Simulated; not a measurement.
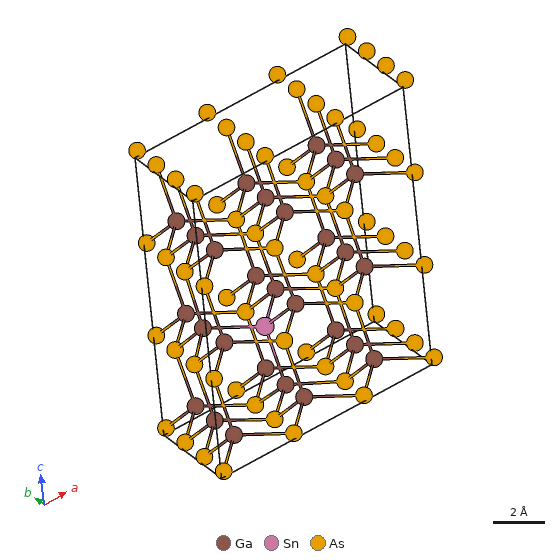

A ball-and-stick rendering, viewed slightly off an axis. Lines trace the edges of the supercell. The host is GaAs, in a cell of 54 sites, and the cell is neutral.

Which defect is modelled here, and what are its neighbours?

Answer. Tin on an arsenic site (a substitutional impurity). It is bonded to four Ga in a tetrahedral arrangement at about 2.5 Å.

Method used: DFT LDA, scalar-relativistic, plane waves, PAW. It ran with plane waves up to 420 eV, a 2×2×2 grid in reciprocal space, Gaussian smearing of 0.02 eV, collinear spins.

Is there a net moment in the defective cell?

Answer. No net moment in this solution; with an odd number of electrons that comes from partly filled bands.

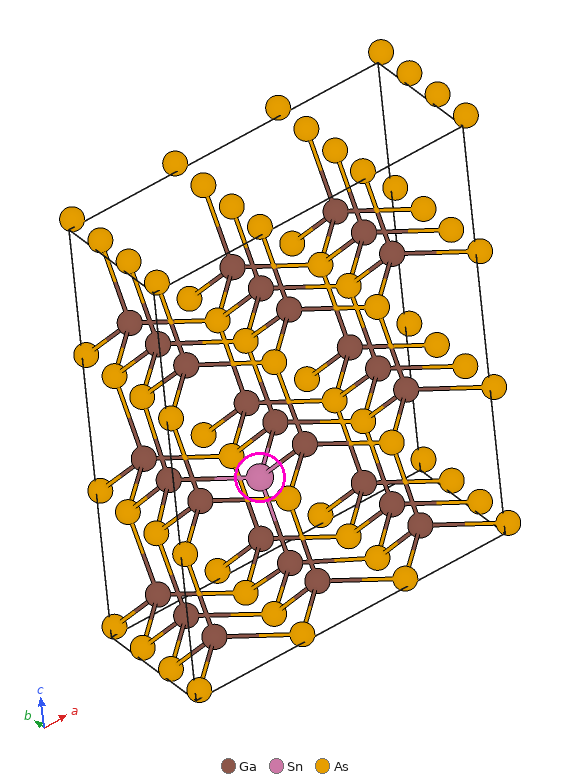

The same cell with a ring at the defect's site.

The atoms were relaxed in the host's cell with DFT LDA, scalar-relativistic, plane waves, PAW.

Time and hardware: the LDA relaxation behind this (54 atoms in its input) took 12 min of wall time on 8 threads of Intel Xeon Platinum 8375C (Ice Lake), with a peak memory of 15 GiB. The machine was shared, and the program was a development build.
